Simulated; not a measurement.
**Rb: a listed cell, distorted in several ways**

Aim: see how energy, forces, stress and gap of Rb answer to further strains and shifts, swapped elements, distortions that keep the symmetry, other functionals. Nothing is relaxed unless a step says so.

Method: DFT PBE, scalar-relativistic, plane waves, PAW.

**1. The structure to begin with**

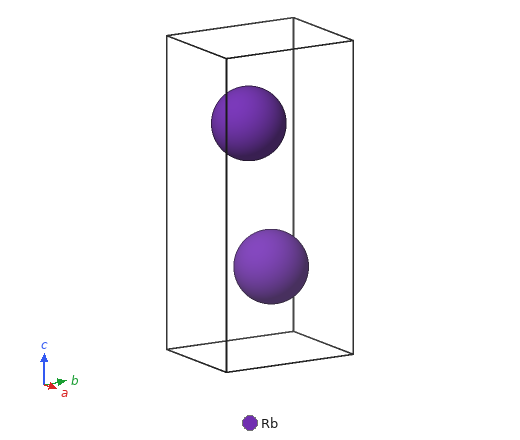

The starting structure, seen slightly off an axis (rubidium purple).

Structure file:

```cif
data_structure
_symmetry_space_group_name_H-M 'P 1'
_symmetry_Int_Tables_number 1
_cell_length_a 5.0882
_cell_length_b 5.0882
_cell_length_c 8.4421
_cell_angle_alpha 90.000
_cell_angle_beta 90.000
_cell_angle_gamma 120.000
_cell_volume 189.28
loop_
_atom_site_label
_atom_site_type_symbol
_atom_site_fract_x
_atom_site_fract_y
_atom_site_fract_z
_atom_site_occupancy
Rb1 Rb 0.33333 0.66667 0.25000 1
Rb2 Rb 0.66667 0.33333 0.75000 1
```

The structure comes from the Materials Project (structure only).

**2. A change within the space group**

The change: strain xx, yy, zz, yz, xz, xy = -3.0, -3.0, +6.0, +0.0, +0.0, +0.0 %.

input.yaml reads:

```yaml
crystal:
  lattice:
    - [4.9343904791, 0.0, 0.0]
    - [-2.4671952396, 4.2733075071, 0.0]
    - [0.0, 0.0, 8.9466397855]
  atoms:
    - { symbol: Rb, position: [0.33333333, 0.66666667, 0.25] }
    - { symbol: Rb, position: [0.66666667, 0.33333333, 0.75] }
basis:
  ecutwfc: 420
kpoints:
  mp_grid: { grid: [9, 9, 6] }
hamiltonian:
  xc: pbe
scf:
  occupations: { method: gaussian, width: 0.1 }
output:
  forces: true
  stress: true
  eigenvalues: true
```

Output (excerpt; [...] marks lines left out):

```text
Warning: RAYON_NUM_THREADS=1 ignored (pool sized by the plan → 1); use --threads N
[...]
Pseudopotentials: kind: paw
Pseudopotential: Rb, paw, valence charge 9, recommended cutoff 420 eV (normal), Rb.paw
Functional definition: PBE
[...]
Crystal: 2 atoms, lattice volume = 188.650 Å³
Basis set: ecut = 420 eV, 3659 PW (Γ), exchange–correlation on 72×72×120 points (8 copies of the dense FFT grid, shifted against one another)
Bands: 13, of which v1, the nominal top of the filled ones, is band 9 counted from 1 (8 counted from 0)
Symmetry: 24 space group operations
Space group: P63/mmc (ITA 194), of the structure as read, at distance tolerance 5.7e-5 Å
k-points: 48 of 486
[...]
SCF iter   1: F=—  HF=-6534.690925 eV  |F-HF|=—  |Δ(HF+E_count)|=         —  Δρ=3.33e-4  dr2=7.16e-4  ethr=1.77e-3  ⟨swp⟩=7.5  Hψ=4206  notcnv=0
[...]
SCF iter   6: F=-6534.691678 eV  HF=-6534.691678 eV  |F-HF|=2.02e-8  |Δ(HF+E_count)|=   2.95e-7  Δρ=3.61e-6  dr2=5.63e-8  ethr=5.56e-10  ⟨swp⟩=7.2  Hψ=3594  notcnv=0
[...]
SCF converged after 6 iterations
Free energy (F): -6534.691678 eV
[...]
E sigma→0 (E₀):  -6534.687062 eV
Entropy (-TS):   -0.009232 eV (-4.616 meV/atom)
Fermi energy:    1.788909 eV
[...]
--- Forces (eV/Å), atoms counted from 1 ---
  atom   1  Rb    -0.00000000     0.00000000     0.00000000
  atom   2  Rb     0.00000000    -0.00000000     0.00000000
[...]
--- Stress (GPa, compression-positive) ---
        0.054823      -0.000000       0.000000
        0.000000       0.054823       0.000000
        0.000000       0.000000      -0.299367
  P = ⅓ Tr σ = -0.0632 GPa (-0.632 kbar)
--- Band table (eV; the first three rows and the last of 48) ---
  k-point 0: bands = ["-27.1267", "-27.1249", "-11.2398", "-11.1791", "-11.1741", "-11.1741", "-11.1681", "-11.1681", "-0.1279", "1.6553", "2.1756", "4.8629", "5.4158"]
[...]
```

Run time: 4.7 s. Hardware: 1 thread of an Arm CPU, shared host; peak memory 0.41 GiB.

**3. A change within the space group**

What differs from the listed cell: strain xx, yy, zz, yz, xz, xy = +3.2, +3.2, +6.2, +0.0, +0.0, +0.0 %.

input.yaml: that of step 2 with these lines changed.

```diff
@@ -2,5 +2,5 @@
   lattice:
-    - [4.9343904791, 0.0, 0.0]
-    - [-2.4671952396, 4.2733075071, 0.0]
-    - [0.0, 0.0, 8.9466397855]
+    - [5.2534210565, 0.0, 0.0]
+    - [-2.6267105283, 4.5495960917, 0.0]
+    - [0.0, 0.0, 8.969433342]
   atoms:
```

Output (excerpt; [...] marks lines left out):

```text
Warning: RAYON_NUM_THREADS=1 ignored (pool sized by the plan → 1); use --threads N
[...]
[... 3 set-up lines as earlier in the session ...]
[...]
Crystal: 2 atoms, lattice volume = 214.378 Å³
Basis set: ecut = 420 eV, 4163 PW (Γ), exchange–correlation on 72×72×120 points (8 copies of the dense FFT grid, shifted against one another)
Bands: 13, of which v1, the nominal top of the filled ones, is band 9 counted from 1 (8 counted from 0)
[... 1 set-up line as earlier in the session ...]
Space group: P63/mmc (ITA 194), of the structure as read, at distance tolerance 6.0e-5 Å
k-points: 48 of 486
[...]
SCF iter   1: F=—  HF=-6534.666286 eV  |F-HF|=—  |Δ(HF+E_count)|=         —  Δρ=2.94e-4  dr2=6.07e-4  ethr=1.77e-3  ⟨swp⟩=7.5  Hψ=4184  notcnv=0
[...]
SCF iter   7: F=-6534.667690 eV  HF=-6534.667690 eV  |F-HF|=5.04e-10  |Δ(HF+E_count)|=   2.89e-9  Δρ=2.42e-6  dr2=1.54e-8  ethr=5.56e-10  ⟨swp⟩=6.2  Hψ=3105  notcnv=0
[...]
SCF converged after 7 iterations
Free energy (F): -6534.667690 eV
[...]
E sigma→0 (E₀):  -6534.662528 eV
Entropy (-TS):   -0.010324 eV (-5.162 meV/atom)
Fermi energy:    1.322807 eV
[...]
--- Forces (eV/Å), atoms counted from 1 ---
  atom   1  Rb    -0.00000000     0.00000000     0.00000000
  atom   2  Rb    -0.00000000    -0.00000000     0.00000000
[...]
--- Stress (GPa, compression-positive) ---
       -0.302621      -0.000000       0.000000
       -0.000000      -0.302621       0.000000
        0.000000       0.000000      -0.367755
  P = ⅓ Tr σ = -0.3243 GPa (-3.243 kbar)
--- Band table (eV; the first three rows and the last of 48) ---
  k-point 0: bands = ["-27.6806", "-27.6794", "-11.7815", "-11.7393", "-11.7393", "-11.7361", "-11.7336", "-11.7336", "-0.4475", "1.3432", "1.7932", "4.5442", "4.7180"]
[...]
```

Run time: 5.4 s. Hardware: 1 thread of an Arm CPU, shared host; peak memory 0.43 GiB.

**4. One element swapped, cell strained: Rb → Na, first probe**

What differs from the listed cell: Na takes all sites of Rb, and lengths are scaled by 0.853 as a first guess of the size; strain xx, yy, zz, yz, xz, xy = -2.6, -2.6, -2.6, +0.0, +0.0, +0.0 %.

input.yaml reads:

```yaml
crystal:
  lattice:
    - [4.2245674734, 0.0, 0.0]
    - [-2.1122837367, 3.658582752, 0.0]
    - [0.0, 0.0, 7.0091573946]
  atoms:
    - { symbol: Na, position: [0.33333333, 0.66666667, 0.25] }
    - { symbol: Na, position: [0.66666667, 0.33333333, 0.75] }
basis:
  ecutwfc: 420
kpoints:
  mp_grid: { grid: [6, 6, 4] }
hamiltonian:
  xc: pbe
scf:
  occupations: { method: gaussian, width: 0.1 }
output:
  forces: true
  stress: true
  eigenvalues: true
```

Output (excerpt; [...] marks lines left out):

```text
Warning: RAYON_NUM_THREADS=1 ignored (pool sized by the plan → 1); use --threads N
[...]
[... 1 set-up line as earlier in the session ...]
Pseudopotential: Na, paw, valence charge 9, recommended cutoff 420 eV (normal), Na.paw
[... 1 set-up line as earlier in the session ...]
[...]
Crystal: 2 atoms, lattice volume = 108.333 Å³
Basis set: ecut = 420 eV, 2105 PW (Γ), exchange–correlation on 60×60×96 points (8 copies of the dense FFT grid, shifted against one another)
Bands: 13, of which v1, the nominal top of the filled ones, is band 9 counted from 1 (8 counted from 0)
[... 1 set-up line as earlier in the session ...]
Space group: P63/mmc (ITA 194), of the structure as read, at distance tolerance 4.8e-5 Å
k-points: 21 of 144
[...]
SCF iter   1: F=—  HF=-2972.627713 eV  |F-HF|=—  |Δ(HF+E_count)|=         —  Δρ=5.96e-4  dr2=3.14e-4  ethr=1.77e-3  ⟨swp⟩=4.2  Hψ=1346  notcnv=0
[...]
SCF iter   6: F=-2972.626871 eV  HF=-2972.626871 eV  |F-HF|=4.55e-12  |Δ(HF+E_count)|=  4.29e-10  Δρ=5.08e-7  dr2=3.10e-10  ethr=7.72e-11  ⟨swp⟩=2.5  Hψ=919  notcnv=0
[...]
SCF converged after 6 iterations
Free energy (F): -2972.626871 eV
[...]
E sigma→0 (E₀):  -2972.625545 eV
Entropy (-TS):   -0.002653 eV (-1.326 meV/atom)
Fermi energy:    0.351825 eV
[...]
--- Forces (eV/Å), atoms counted from 1 ---
  atom   1  Na     0.00000000     0.00000000     0.00000000
  atom   2  Na     0.00000000    -0.00000000     0.00000000
[...]
--- Stress (GPa, compression-positive) ---
       -1.263352      -0.000000       0.000000
        0.000000      -1.263352       0.000000
        0.000000       0.000000      -1.857002
  P = ⅓ Tr σ = -1.4612 GPa (-14.612 kbar)
--- Band table (eV; the first three rows and the last of 21) ---
  k-point 0: bands = ["-52.9423", "-52.9421", "-24.8618", "-24.8551", "-24.8551", "-24.8541", "-24.8540", "-24.8540", "-2.1605", "0.9007", "0.9279", "8.5215", "8.5215"]
[...]
```

Wall time 1.3 s (1 thread of an Arm CPU, shared host); peak memory 0.3 GiB.

**5. One element swapped, cell strained: Rb → Na**

input.yaml: that of step 4 with these lines changed.

```diff
@@ -11,3 +11,3 @@
 kpoints:
-  mp_grid: { grid: [6, 6, 4] }
+  mp_grid: { grid: [12, 12, 6] }
 hamiltonian:
```

Output (excerpt; [...] marks lines left out):

```text
Warning: RAYON_NUM_THREADS=1 ignored (pool sized by the plan → 1); use --threads N
[...]
[... 3 set-up lines as earlier in the session ...]
[...]
Crystal: 2 atoms, lattice volume = 108.333 Å³
Basis set: ecut = 420 eV, 2105 PW (Γ), exchange–correlation on 60×60×96 points (8 copies of the dense FFT grid, shifted against one another)
Bands: 13, of which v1, the nominal top of the filled ones, is band 9 counted from 1 (8 counted from 0)
[... 2 set-up lines as earlier in the session ...]
k-points: 76 of 864
[...]
SCF iter   1: F=—  HF=-2972.628993 eV  |F-HF|=—  |Δ(HF+E_count)|=         —  Δρ=5.95e-4  dr2=3.19e-4  ethr=1.77e-3  ⟨swp⟩=4.1  Hψ=4853  notcnv=0
[...]
SCF iter   6: F=-2972.628166 eV  HF=-2972.628166 eV  |F-HF|=1.85e-10  |Δ(HF+E_count)|=   4.38e-8  Δρ=2.66e-6  dr2=1.15e-8  ethr=5.56e-10  ⟨swp⟩=5.3  Hψ=4174  notcnv=0
[...]
SCF converged after 6 iterations
Free energy (F): -2972.628166 eV
[...]
E sigma→0 (E₀):  -2972.625191 eV
Entropy (-TS):   -0.005949 eV (-2.975 meV/atom)
Fermi energy:    0.360057 eV
[...]
--- Forces (eV/Å), atoms counted from 1 ---
  atom   1  Na    -0.00000000     0.00000000     0.00000000
  atom   2  Na    -0.00000000    -0.00000000     0.00000000
[...]
--- Stress (GPa, compression-positive) ---
       -1.435641       0.000000       0.000000
        0.000000      -1.435641       0.000000
        0.000000       0.000000      -1.507733
  P = ⅓ Tr σ = -1.4597 GPa (-14.597 kbar)
--- Band table (eV; the first three rows and the last of 76) ---
  k-point 0: bands = ["-52.9423", "-52.9421", "-24.8615", "-24.8554", "-24.8554", "-24.8543", "-24.8543", "-24.8538", "-2.1605", "0.9006", "0.9280", "8.5216", "8.5216"]
[...]
```

Run time: 4 s. Hardware: 1 thread of an Arm CPU, shared host; peak memory 0.37 GiB.

**6. A change within a subgroup**

Against the listed cell: strain xx, yy, zz, yz, xz, xy = +1.3, +2.1, +2.7, +0.0, +0.0, -1.0 %; atoms moved by 0.10 Å root mean square, at most 0.10 Å.

input.yaml reads:

```yaml
crystal:
  lattice:
    - [5.1561345391, -0.0508820698, 0.0]
    - [-2.6221324346, 4.5252875553, 0.0]
    - [0.0, 0.0, 8.6724417423]
  atoms:
    - { symbol: Rb, position: [0.3560180398, 0.6785610295, 0.25] }
    - { symbol: Rb, position: [0.6439819602, 0.3214389705, 0.75] }
basis:
  ecutwfc: 420
kpoints:
  mp_grid: { grid: [8, 8, 4] }
hamiltonian:
  xc: pbe
scf:
  occupations: { method: gaussian, width: 0.1 }
output:
  forces: true
  stress: true
  eigenvalues: true
  populations: true
```

Output (excerpt; [...] marks lines left out):

```text
Warning: RAYON_NUM_THREADS=1 ignored (pool sized by the plan → 1); use --threads N
[...]
[... 3 set-up lines as earlier in the session ...]
[...]
Crystal: 2 atoms, lattice volume = 201.197 Å³
Basis set: ecut = 420 eV, 3929 PW (Γ), exchange–correlation on 72×72×120 points (8 copies of the dense FFT grid, shifted against one another)
Bands: 13, of which v1, the nominal top of the filled ones, is band 9 counted from 1 (8 counted from 0)
Symmetry: 4 space group operations
Space group: P21/m (ITA 11), of the structure as read, at distance tolerance 5.9e-5 Å
k-points: 102 of 256
[...]
SCF iter   1: F=—  HF=-6534.689902 eV  |F-HF|=—  |Δ(HF+E_count)|=         —  Δρ=2.66e-4  dr2=4.20e-4  ethr=1.77e-3  ⟨swp⟩=7.4  Hψ=8737  notcnv=0
[...]
SCF iter   7: F=-6534.690793 eV  HF=-6534.690793 eV  |F-HF|=2.21e-9  |Δ(HF+E_count)|=   1.93e-8  Δρ=1.68e-6  dr2=1.15e-8  ethr=5.56e-10  ⟨swp⟩=5.7  Hψ=6700  notcnv=0
[...]
SCF converged after 7 iterations
Free energy (F): -6534.690793 eV
[...]
E sigma→0 (E₀):  -6534.685107 eV
Entropy (-TS):   -0.011373 eV (-5.686 meV/atom)
Fermi energy:    1.501238 eV
[...]
--- Forces (eV/Å), atoms counted from 1 ---
  atom   1  Rb    -0.00348473    -0.00285802     0.00000000
  atom   2  Rb     0.00348473     0.00285802     0.00000000
[...]
--- Stress (GPa, compression-positive) ---
       -0.193017      -0.006337       0.000000
       -0.006337      -0.178823       0.000000
        0.000000       0.000000      -0.281139
  P = ⅓ Tr σ = -0.2177 GPa (-2.177 kbar)
--- Band table (eV; the first three rows and the last of 102) ---
  k-point 0: bands = ["-27.4090", "-27.4070", "-11.5217", "-11.4695", "-11.4652", "-11.4604", "-11.4596", "-11.4594", "-0.2968", "1.6212", "2.0859", "4.8701", "4.8887"]
[...]
--- Löwdin populations: 2 sites ---
  site symbol       q [e]
     0     Rb      8.9696
     1     Rb      8.9696
  spilling = 0.003381 (of n_electrons = 18.000000)
```

Run time: 14 s. Hardware: 1 thread of an Arm CPU, shared host; peak memory 0.51 GiB.

Per atom:

```csv
atom,Löwdin electrons
Rb1,8.97
Rb2,8.97
```

[end of part 1 of 2]
